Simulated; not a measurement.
# BH₃O (triplet): B3LYP, r2SCANh, wB97X-V over a scan of the distance B1–H4 along a hydrogen transfer, cc-pVDZ

Aim: run BH₃O (triplet) with these functionals over a scan of the distance B1–H4 along a hydrogen transfer, and hold them against the top wave-function level at the same points.

Program: an electronic-structure code, Gaussian basis. Level of theory: cc-pVDZ, all electrons in the functionals. These are calculated values, not measurements.

To be run: B3LYP, r2SCANh, wB97X-V, at 1.110 Å; 1.194 Å; 1.280 Å; 1.366 Å; 1.453 Å; 1.539 Å; 1.626 Å; 1.712 Å; 1.799 Å.

17 further runs of the same task are left out: 8 for a known fault of the program, 1 for a mislabelled method, 8 that didn't finish.

### Step 1. The system

The geometry derives from fragments relaxed apart (PBE0/def2-TZVP) and kept rigid, so it is no stationary point. A hydrogen atom is moved between rigid fragments.

5 atoms, charge 0, spin multiplicity 3.

Atoms are counted from 1 here; the program's logs count them from 0.

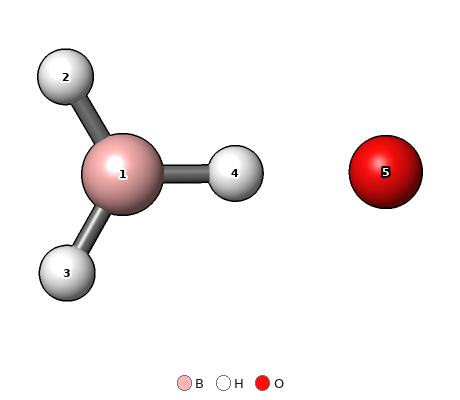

The geometry (boron pink, hydrogen white, oxygen red); atoms are numbered from 1 in the order of the file.

No dispersion term is added; wB97X-V holds VV10 nonlocal correlation. B3LYP takes the VWN-RPA correlation.

The geometry shown and the zero of energy belong to the point 1.194 Å. The yardstick, UCCSDT(Q), and other wave-function levels (R restricted, U unrestricted, valence and pair active spaces) come from earlier runs.

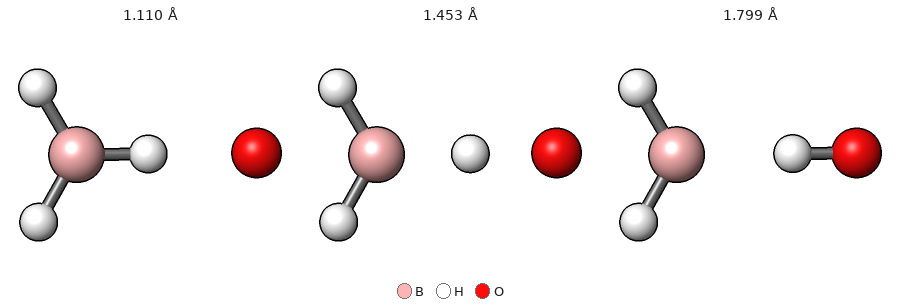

Three points of the scan; sticks are drawn by distance.

### Step 2. B3LYP, 1.110 Å

in.yaml

```yaml
crystal:
  periodic: [false, false, false]
  atoms:
    - {symbol: B, position_ang: [-1.492856, 0.000000, 0.000000]}
    - {symbol: H, position_ang: [-2.089589, 1.033571, 0.000000]}
    - {symbol: H, position_ang: [-2.089589, -1.033571, 0.000000]}
    - {symbol: H, position_ang: [-0.382856, 0.000000, 0.000000]}
    - {symbol: O, position_ang: [1.296144, 0.000000, 0.000000]}
basis:
  gaussian: {orbitals: cc-pVDZ}
magnetization: {spin_polarized: true, initial_magnetization: 2}
hamiltonian: {xc: {name: B3LYP}}
```

Run with:

```
$ dft run in.yaml --threads 1 --pin off --events-out ev --progress --plain --max-ram 2393MiB
```

The program printed, cut to the lines that bear on the results:

```text
Functional definition: B3LYP
  name "B3LYP"
  cite "Stephens, Devlin, Chabalowski & Frisch, J. Phys. Chem. 98, 11623 (1994) doi:10.1021/j100096a001"
  cite "Becke, Phys. Rev. A 38, 3098 (1988) doi:10.1103/PhysRevA.38.3098"
  cite "Lee, Yang & Parr, Phys. Rev. B 37, 785 (1988) doi:10.1103/PhysRevB.37.785"
  cite "Vosko, Wilk & Nusair, Can. J. Phys. 58, 1200 (1980) doi:10.1139/p80-159"
[...]
463 factors; their error is unknown
[...]
mean field -2766.61867912 eV, -101.6713611761 hartree, gradient 6.3e-6 eV, S^2 2.003764; 2 other end points of the search recorded, 0 dependent functions left out
reference -2766.61886636 eV, -101.6713680570 hartree; 9, 7 occupied and 34, 36 virtual orbitals, 463 factors
Total energy: -2766.61886636 eV, -101.6713680570 hartree
```

Wall time 2.1 s (1 thread of Arm Neoverse V1, shared host).

From the report: ⟨S²⟩ of the determinant 2.004 (pure triplet: 2.00).

### Step 3. B3LYP, 1.194 Å

in.yaml

```yaml
crystal:
  periodic: [false, false, false]
  atoms:
    - {symbol: B, position_ang: [-1.495676, 0.000000, 0.000000]}
    - {symbol: H, position_ang: [-2.092409, 1.033571, 0.000000]}
    - {symbol: H, position_ang: [-2.092409, -1.033571, 0.000000]}
    - {symbol: H, position_ang: [-0.302211, 0.000000, 0.000000]}
    - {symbol: O, position_ang: [1.293324, 0.000000, 0.000000]}
basis:
  gaussian: {orbitals: cc-pVDZ}
magnetization: {spin_polarized: true, initial_magnetization: 2}
hamiltonian: {xc: {name: B3LYP}}
```

The command is unchanged.

The program printed, cut to the lines that bear on the results:

```text
Functional definition: B3LYP
  name "B3LYP"
  cite "Stephens, Devlin, Chabalowski & Frisch, J. Phys. Chem. 98, 11623 (1994) doi:10.1021/j100096a001"
  cite "Becke, Phys. Rev. A 38, 3098 (1988) doi:10.1103/PhysRevA.38.3098"
  cite "Lee, Yang & Parr, Phys. Rev. B 37, 785 (1988) doi:10.1103/PhysRevB.37.785"
  cite "Vosko, Wilk & Nusair, Can. J. Phys. 58, 1200 (1980) doi:10.1139/p80-159"
[...]
463 factors; their error is unknown
[...]
mean field -2766.74931055 eV, -101.6761617928 hartree, gradient 3.8e-6 eV, S^2 2.004666; 2 other end points of the search recorded, 0 dependent functions left out
reference -2766.74949700 eV, -101.6761686446 hartree; 9, 7 occupied and 34, 36 virtual orbitals, 463 factors
Total energy: -2766.74949700 eV, -101.6761686446 hartree
```

It took 2 s on 1 thread of Arm Neoverse V1, shared host.

From the report: ⟨S²⟩ of the determinant 2.005 (pure triplet: 2.00).

### Step 4. B3LYP, 1.280 Å

in.yaml

```yaml
crystal:
  periodic: [false, false, false]
  atoms:
    - {symbol: B, position_ang: [-1.498599, 0.000000, 0.000000]}
    - {symbol: H, position_ang: [-2.095333, 1.033571, 0.000000]}
    - {symbol: H, position_ang: [-2.095333, -1.033571, 0.000000]}
    - {symbol: H, position_ang: [-0.218599, 0.000000, 0.000000]}
    - {symbol: O, position_ang: [1.290401, 0.000000, 0.000000]}
basis:
  gaussian: {orbitals: cc-pVDZ}
magnetization: {spin_polarized: true, initial_magnetization: 2}
hamiltonian: {xc: {name: B3LYP}}
```

The command is unchanged.

The program printed, cut to the lines that bear on the results:

```text
Functional definition: B3LYP
  name "B3LYP"
  cite "Stephens, Devlin, Chabalowski & Frisch, J. Phys. Chem. 98, 11623 (1994) doi:10.1021/j100096a001"
  cite "Becke, Phys. Rev. A 38, 3098 (1988) doi:10.1103/PhysRevA.38.3098"
  cite "Lee, Yang & Parr, Phys. Rev. B 37, 785 (1988) doi:10.1103/PhysRevB.37.785"
  cite "Vosko, Wilk & Nusair, Can. J. Phys. 58, 1200 (1980) doi:10.1139/p80-159"
[...]
463 factors; their error is unknown
[...]
mean field -2766.72849255 eV, -101.6753967453 hartree, gradient 9.4e-6 eV, S^2 2.006144; 2 other end points of the search recorded, 0 dependent functions left out
reference -2766.72867739 eV, -101.6754035380 hartree; 9, 7 occupied and 34, 36 virtual orbitals, 463 factors
Total energy: -2766.72867739 eV, -101.6754035380 hartree
```

It took 2.7 s on 1 thread of Arm Neoverse V1, shared host.

From the report: ⟨S²⟩ of the determinant 2.006 (pure triplet: 2.00).

From 1.194 Å: +0.021 eV.

### Step 5. B3LYP, 1.366 Å

in.yaml

```yaml
crystal:
  periodic: [false, false, false]
  atoms:
    - {symbol: B, position_ang: [-1.501505, 0.000000, 0.000000]}
    - {symbol: H, position_ang: [-2.098238, 1.033571, 0.000000]}
    - {symbol: H, position_ang: [-2.098238, -1.033571, 0.000000]}
    - {symbol: H, position_ang: [-0.135505, 0.000000, 0.000000]}
    - {symbol: O, position_ang: [1.287495, 0.000000, 0.000000]}
basis:
  gaussian: {orbitals: cc-pVDZ}
magnetization: {spin_polarized: true, initial_magnetization: 2}
hamiltonian: {xc: {name: B3LYP}}
```

The command is unchanged.

The program printed, cut to the lines that bear on the results:

```text
Functional definition: B3LYP
  name "B3LYP"
  cite "Stephens, Devlin, Chabalowski & Frisch, J. Phys. Chem. 98, 11623 (1994) doi:10.1021/j100096a001"
  cite "Becke, Phys. Rev. A 38, 3098 (1988) doi:10.1103/PhysRevA.38.3098"
  cite "Lee, Yang & Parr, Phys. Rev. B 37, 785 (1988) doi:10.1103/PhysRevB.37.785"
  cite "Vosko, Wilk & Nusair, Can. J. Phys. 58, 1200 (1980) doi:10.1139/p80-159"
[...]
463 factors; their error is unknown
[...]
mean field -2766.63624260 eV, -101.6720066222 hartree, gradient 1.4e-6 eV, S^2 2.008177; 2 other end points of the search recorded, 0 dependent functions left out
reference -2766.63642560 eV, -101.6720133472 hartree; 9, 7 occupied and 34, 36 virtual orbitals, 463 factors
Total energy: -2766.63642560 eV, -101.6720133472 hartree
```

Run time: 2.1 s. Hardware: 1 thread of Arm Neoverse V1, shared host.

From the report: ⟨S²⟩ of the determinant 2.008 (pure triplet: 2.00).

From 1.194 Å: +0.113 eV.

### Step 6. B3LYP, 1.453 Å

in.yaml

```yaml
crystal:
  periodic: [false, false, false]
  atoms:
    - {symbol: B, position_ang: [-1.504444, 0.000000, 0.000000]}
    - {symbol: H, position_ang: [-2.101178, 1.033571, 0.000000]}
    - {symbol: H, position_ang: [-2.101178, -1.033571, 0.000000]}
    - {symbol: H, position_ang: [-0.051444, 0.000000, 0.000000]}
    - {symbol: O, position_ang: [1.284556, 0.000000, 0.000000]}
basis:
  gaussian: {orbitals: cc-pVDZ}
magnetization: {spin_polarized: true, initial_magnetization: 2}
hamiltonian: {xc: {name: B3LYP}}
```

Launched as before.

The program printed, cut to the lines that bear on the results:

```text
Functional definition: B3LYP
  name "B3LYP"
  cite "Stephens, Devlin, Chabalowski & Frisch, J. Phys. Chem. 98, 11623 (1994) doi:10.1021/j100096a001"
  cite "Becke, Phys. Rev. A 38, 3098 (1988) doi:10.1103/PhysRevA.38.3098"
  cite "Lee, Yang & Parr, Phys. Rev. B 37, 785 (1988) doi:10.1103/PhysRevB.37.785"
  cite "Vosko, Wilk & Nusair, Can. J. Phys. 58, 1200 (1980) doi:10.1139/p80-159"
[...]
463 factors; their error is unknown
[...]
mean field -2766.54388366 eV, -101.6686124937 hartree, gradient 2.2e-6 eV, S^2 2.010172; 2 other end points of the search recorded, 0 dependent functions left out
reference -2766.54406515 eV, -101.6686191633 hartree; 9, 7 occupied and 34, 36 virtual orbitals, 463 factors
Total energy: -2766.54406515 eV, -101.6686191633 hartree
```

It took 2.1 s on 1 thread of Arm Neoverse V1, shared host.

From the report: ⟨S²⟩ of the determinant 2.010 (pure triplet: 2.00).

From 1.194 Å: +0.205 eV.

### Step 7. B3LYP, 1.539 Å

in.yaml

```yaml
crystal:
  periodic: [false, false, false]
  atoms:
    - {symbol: B, position_ang: [-1.507350, 0.000000, 0.000000]}
    - {symbol: H, position_ang: [-2.104083, 1.033571, 0.000000]}
    - {symbol: H, position_ang: [-2.104083, -1.033571, 0.000000]}
    - {symbol: H, position_ang: [0.031650, 0.000000, 0.000000]}
    - {symbol: O, position_ang: [1.281650, 0.000000, 0.000000]}
basis:
  gaussian: {orbitals: cc-pVDZ}
magnetization: {spin_polarized: true, initial_magnetization: 2}
hamiltonian: {xc: {name: B3LYP}}
```

Same command.

The program printed, cut to the lines that bear on the results:

```text
Functional definition: B3LYP
  name "B3LYP"
  cite "Stephens, Devlin, Chabalowski & Frisch, J. Phys. Chem. 98, 11623 (1994) doi:10.1021/j100096a001"
  cite "Becke, Phys. Rev. A 38, 3098 (1988) doi:10.1103/PhysRevA.38.3098"
  cite "Lee, Yang & Parr, Phys. Rev. B 37, 785 (1988) doi:10.1103/PhysRevB.37.785"
  cite "Vosko, Wilk & Nusair, Can. J. Phys. 58, 1200 (1980) doi:10.1139/p80-159"
[...]
463 factors; their error is unknown
[...]
mean field -2766.50790633 eV, -101.6672903512 hartree, gradient 2.6e-6 eV, S^2 2.010694; 1 other end points of the search recorded, 0 dependent functions left out
reference -2766.50808694 eV, -101.6672969886 hartree; 9, 7 occupied and 34, 36 virtual orbitals, 463 factors
Total energy: -2766.50808694 eV, -101.6672969886 hartree
```

Run time: 2.2 s. Hardware: 1 thread of Arm Neoverse V1, shared host.

From the report: ⟨S²⟩ of the determinant 2.011 (pure triplet: 2.00).

From 1.194 Å: +0.241 eV.

### Step 8. B3LYP, 1.626 Å

in.yaml

```yaml
crystal:
  periodic: [false, false, false]
  atoms:
    - {symbol: B, position_ang: [-1.510289, 0.000000, 0.000000]}
    - {symbol: H, position_ang: [-2.107022, 1.033571, 0.000000]}
    - {symbol: H, position_ang: [-2.107022, -1.033571, 0.000000]}
    - {symbol: H, position_ang: [0.115711, 0.000000, 0.000000]}
    - {symbol: O, position_ang: [1.278711, 0.000000, 0.000000]}
basis:
  gaussian: {orbitals: cc-pVDZ}
magnetization: {spin_polarized: true, initial_magnetization: 2}
hamiltonian: {xc: {name: B3LYP}}
```

The command is unchanged.

The program printed, cut to the lines that bear on the results:

```text
Functional definition: B3LYP
  name "B3LYP"
  cite "Stephens, Devlin, Chabalowski & Frisch, J. Phys. Chem. 98, 11623 (1994) doi:10.1021/j100096a001"
  cite "Becke, Phys. Rev. A 38, 3098 (1988) doi:10.1103/PhysRevA.38.3098"
  cite "Lee, Yang & Parr, Phys. Rev. B 37, 785 (1988) doi:10.1103/PhysRevB.37.785"
  cite "Vosko, Wilk & Nusair, Can. J. Phys. 58, 1200 (1980) doi:10.1139/p80-159"
[...]
463 factors; their error is unknown
[...]
mean field -2766.54560908 eV, -101.6686759017 hartree, gradient 2.0e-6 eV, S^2 2.009071; 1 other end points of the search recorded, 0 dependent functions left out
reference -2766.54578928 eV, -101.6686825241 hartree; 9, 7 occupied and 34, 36 virtual orbitals, 463 factors
Total energy: -2766.54578928 eV, -101.6686825241 hartree
```

Run time: 2.1 s. Hardware: 1 thread of Arm Neoverse V1, shared host.

From the report: ⟨S²⟩ of the determinant 2.009 (pure triplet: 2.00).

From 1.194 Å: +0.204 eV.

### Step 9. B3LYP, 1.712 Å

in.yaml

```yaml
crystal:
  periodic: [false, false, false]
  atoms:
    - {symbol: B, position_ang: [-1.513194, 0.000000, 0.000000]}
    - {symbol: H, position_ang: [-2.109928, 1.033571, 0.000000]}
    - {symbol: H, position_ang: [-2.109928, -1.033571, 0.000000]}
    - {symbol: H, position_ang: [0.198806, 0.000000, 0.000000]}
    - {symbol: O, position_ang: [1.275806, 0.000000, 0.000000]}
basis:
  gaussian: {orbitals: cc-pVDZ}
magnetization: {spin_polarized: true, initial_magnetization: 2}
hamiltonian: {xc: {name: B3LYP}}
```

The command is unchanged.

The program printed, cut to the lines that bear on the results:

```text
Functional definition: B3LYP
  name "B3LYP"
  cite "Stephens, Devlin, Chabalowski & Frisch, J. Phys. Chem. 98, 11623 (1994) doi:10.1021/j100096a001"
  cite "Becke, Phys. Rev. A 38, 3098 (1988) doi:10.1103/PhysRevA.38.3098"
  cite "Lee, Yang & Parr, Phys. Rev. B 37, 785 (1988) doi:10.1103/PhysRevB.37.785"
  cite "Vosko, Wilk & Nusair, Can. J. Phys. 58, 1200 (1980) doi:10.1139/p80-159"
[...]
463 factors; their error is unknown
[...]
mean field -2766.61596222 eV, -101.6712613320 hartree, gradient 1.3e-6 eV, S^2 2.006582; 1 other end points of the search recorded, 0 dependent functions left out
reference -2766.61614211 eV, -101.6712679429 hartree; 9, 7 occupied and 34, 36 virtual orbitals, 463 factors
Total energy: -2766.61614211 eV, -101.6712679429 hartree
```

Wall time 2 s (1 thread of Arm Neoverse V1, shared host).

From the report: ⟨S²⟩ of the determinant 2.007 (pure triplet: 2.00).

From 1.194 Å: +0.133 eV.

### Step 10. B3LYP, 1.799 Å

in.yaml

```yaml
crystal:
  periodic: [false, false, false]
  atoms:
    - {symbol: B, position_ang: [-1.516134, 0.000000, 0.000000]}
    - {symbol: H, position_ang: [-2.112867, 1.033571, 0.000000]}
    - {symbol: H, position_ang: [-2.112867, -1.033571, 0.000000]}
    - {symbol: H, position_ang: [0.282866, 0.000000, 0.000000]}
    - {symbol: O, position_ang: [1.272866, 0.000000, 0.000000]}
basis:
  gaussian: {orbitals: cc-pVDZ}
magnetization: {spin_polarized: true, initial_magnetization: 2}
hamiltonian: {xc: {name: B3LYP}}
```

Launched as before.

The program printed, cut to the lines that bear on the results:

```text
Functional definition: B3LYP
  name "B3LYP"
  cite "Stephens, Devlin, Chabalowski & Frisch, J. Phys. Chem. 98, 11623 (1994) doi:10.1021/j100096a001"
  cite "Becke, Phys. Rev. A 38, 3098 (1988) doi:10.1103/PhysRevA.38.3098"
  cite "Lee, Yang & Parr, Phys. Rev. B 37, 785 (1988) doi:10.1103/PhysRevB.37.785"
  cite "Vosko, Wilk & Nusair, Can. J. Phys. 58, 1200 (1980) doi:10.1139/p80-159"
[...]
463 factors; their error is unknown
[...]
mean field -2766.61157594 eV, -101.6711001392 hartree, gradient 6.9e-6 eV, S^2 2.004617; 1 other end points of the search recorded, 0 dependent functions left out
reference -2766.61175523 eV, -101.6711067278 hartree; 9, 7 occupied and 34, 36 virtual orbitals, 463 factors
Total energy: -2766.61175523 eV, -101.6711067278 hartree
```

Run time: 1.9 s. Hardware: 1 thread of Arm Neoverse V1, shared host.

From the report: ⟨S²⟩ of the determinant 2.005 (pure triplet: 2.00).

From 1.194 Å: +0.138 eV.

### Step 11. r2SCANh, 1.110 Å

in.yaml

```yaml
crystal:
  periodic: [false, false, false]
  atoms:
    - {symbol: B, position_ang: [-1.492856, 0.000000, 0.000000]}
    - {symbol: H, position_ang: [-2.089589, 1.033571, 0.000000]}
    - {symbol: H, position_ang: [-2.089589, -1.033571, 0.000000]}
    - {symbol: H, position_ang: [-0.382856, 0.000000, 0.000000]}
    - {symbol: O, position_ang: [1.296144, 0.000000, 0.000000]}
basis:
  gaussian: {orbitals: cc-pVDZ}
magnetization: {spin_polarized: true, initial_magnetization: 2}
hamiltonian: {xc: {name: r2SCANh}}
```

Launched as before.

The program printed, cut to the lines that bear on the results:

```text
Functional definition: r2SCANh
  name "r2SCANh"
  cite "Bursch, Neugebauer, Ehlert & Grimme, J. Chem. Phys. 156, 134105 (2022) doi:10.1063/5.0086040"
  cite "Furness, Kaplan, Ning, Perdew & Sun, J. Phys. Chem. Lett. 11, 8208 (2020) doi:10.1021/acs.jpclett.0c02405"
  cite "Furness, Kaplan, Ning, Perdew & Sun, J. Phys. Chem. Lett. 11, 9248 (2020) doi:10.1021/acs.jpclett.0c03077"
  parent r2scan
[...]
463 factors; their error is unknown
[...]
mean field -2764.67388394 eV, -101.5998912717 hartree, gradient 3.2e-6 eV, S^2 2.005437; 2 other end points of the search recorded, 0 dependent functions left out
reference -2764.67389112 eV, -101.5998915356 hartree; 9, 7 occupied and 34, 36 virtual orbitals, 463 factors
Total energy: -2764.67389112 eV, -101.5998915356 hartree
```

Wall time 4.8 s (1 thread of Arm Neoverse V1, shared host).

From the report: ⟨S²⟩ of the determinant 2.005 (pure triplet: 2.00).

### Step 12. r2SCANh, 1.194 Å

in.yaml

```yaml
crystal:
  periodic: [false, false, false]
  atoms:
    - {symbol: B, position_ang: [-1.495676, 0.000000, 0.000000]}
    - {symbol: H, position_ang: [-2.092409, 1.033571, 0.000000]}
    - {symbol: H, position_ang: [-2.092409, -1.033571, 0.000000]}
    - {symbol: H, position_ang: [-0.302211, 0.000000, 0.000000]}
    - {symbol: O, position_ang: [1.293324, 0.000000, 0.000000]}
basis:
  gaussian: {orbitals: cc-pVDZ}
magnetization: {spin_polarized: true, initial_magnetization: 2}
hamiltonian: {xc: {name: r2SCANh}}
```

Same command.

The program printed, cut to the lines that bear on the results:

```text
Functional definition: r2SCANh
  name "r2SCANh"
  cite "Bursch, Neugebauer, Ehlert & Grimme, J. Chem. Phys. 156, 134105 (2022) doi:10.1063/5.0086040"
  cite "Furness, Kaplan, Ning, Perdew & Sun, J. Phys. Chem. Lett. 11, 8208 (2020) doi:10.1021/acs.jpclett.0c02405"
  cite "Furness, Kaplan, Ning, Perdew & Sun, J. Phys. Chem. Lett. 11, 9248 (2020) doi:10.1021/acs.jpclett.0c03077"
  parent r2scan
[...]
463 factors; their error is unknown
[...]
mean field -2764.80669372 eV, -101.6047719408 hartree, gradient 7.2e-6 eV, S^2 2.006827; 2 other end points of the search recorded, 0 dependent functions left out
reference -2764.80670088 eV, -101.6047722040 hartree; 9, 7 occupied and 34, 36 virtual orbitals, 463 factors
Total energy: -2764.80670088 eV, -101.6047722040 hartree
```

Run time: 4.8 s. Hardware: 1 thread of Arm Neoverse V1, shared host.

From the report: ⟨S²⟩ of the determinant 2.007 (pure triplet: 2.00).

### Step 13. r2SCANh, 1.280 Å

in.yaml

```yaml
crystal:
  periodic: [false, false, false]
  atoms:
    - {symbol: B, position_ang: [-1.498599, 0.000000, 0.000000]}
    - {symbol: H, position_ang: [-2.095333, 1.033571, 0.000000]}
    - {symbol: H, position_ang: [-2.095333, -1.033571, 0.000000]}
    - {symbol: H, position_ang: [-0.218599, 0.000000, 0.000000]}
    - {symbol: O, position_ang: [1.290401, 0.000000, 0.000000]}
basis:
  gaussian: {orbitals: cc-pVDZ}
magnetization: {spin_polarized: true, initial_magnetization: 2}
hamiltonian: {xc: {name: r2SCANh}}
```

The command is unchanged.

The program printed, cut to the lines that bear on the results:

```text
Functional definition: r2SCANh
  name "r2SCANh"
  cite "Bursch, Neugebauer, Ehlert & Grimme, J. Chem. Phys. 156, 134105 (2022) doi:10.1063/5.0086040"
  cite "Furness, Kaplan, Ning, Perdew & Sun, J. Phys. Chem. Lett. 11, 8208 (2020) doi:10.1021/acs.jpclett.0c02405"
  cite "Furness, Kaplan, Ning, Perdew & Sun, J. Phys. Chem. Lett. 11, 9248 (2020) doi:10.1021/acs.jpclett.0c03077"
  parent r2scan
[...]
463 factors; their error is unknown
[...]
mean field -2764.79422918 eV, -101.6043138775 hartree, gradient 2.4e-6 eV, S^2 2.009030; 2 other end points of the search recorded, 0 dependent functions left out
reference -2764.79423633 eV, -101.6043141401 hartree; 9, 7 occupied and 34, 36 virtual orbitals, 463 factors
Total energy: -2764.79423633 eV, -101.6043141401 hartree
```

Wall time 4.4 s (1 thread of Arm Neoverse V1, shared host).

From the report: ⟨S²⟩ of the determinant 2.009 (pure triplet: 2.00).

From 1.194 Å: +0.012 eV.

### Step 14. r2SCANh, 1.366 Å

in.yaml

```yaml
crystal:
  periodic: [false, false, false]
  atoms:
    - {symbol: B, position_ang: [-1.501505, 0.000000, 0.000000]}
    - {symbol: H, position_ang: [-2.098238, 1.033571, 0.000000]}
    - {symbol: H, position_ang: [-2.098238, -1.033571, 0.000000]}
    - {symbol: H, position_ang: [-0.135505, 0.000000, 0.000000]}
    - {symbol: O, position_ang: [1.287495, 0.000000, 0.000000]}
basis:
  gaussian: {orbitals: cc-pVDZ}
magnetization: {spin_polarized: true, initial_magnetization: 2}
hamiltonian: {xc: {name: r2SCANh}}
```

The command is unchanged.

The program printed, cut to the lines that bear on the results:

```text
Functional definition: r2SCANh
  name "r2SCANh"
  cite "Bursch, Neugebauer, Ehlert & Grimme, J. Chem. Phys. 156, 134105 (2022) doi:10.1063/5.0086040"
  cite "Furness, Kaplan, Ning, Perdew & Sun, J. Phys. Chem. Lett. 11, 8208 (2020) doi:10.1021/acs.jpclett.0c02405"
  cite "Furness, Kaplan, Ning, Perdew & Sun, J. Phys. Chem. Lett. 11, 9248 (2020) doi:10.1021/acs.jpclett.0c03077"
  parent r2scan
[...]
463 factors; their error is unknown
[...]
mean field -2764.71770557 eV, -101.6015016869 hartree, gradient 1.9e-6 eV, S^2 2.011817; 2 other end points of the search recorded, 0 dependent functions left out
reference -2764.71771272 eV, -101.6015019493 hartree; 9, 7 occupied and 34, 36 virtual orbitals, 463 factors
Total energy: -2764.71771272 eV, -101.6015019493 hartree
```

It took 4.4 s on 1 thread of Arm Neoverse V1, shared host.

From the report: ⟨S²⟩ of the determinant 2.012 (pure triplet: 2.00).

From 1.194 Å: +0.089 eV.

(Continued in part 2 of 3.)
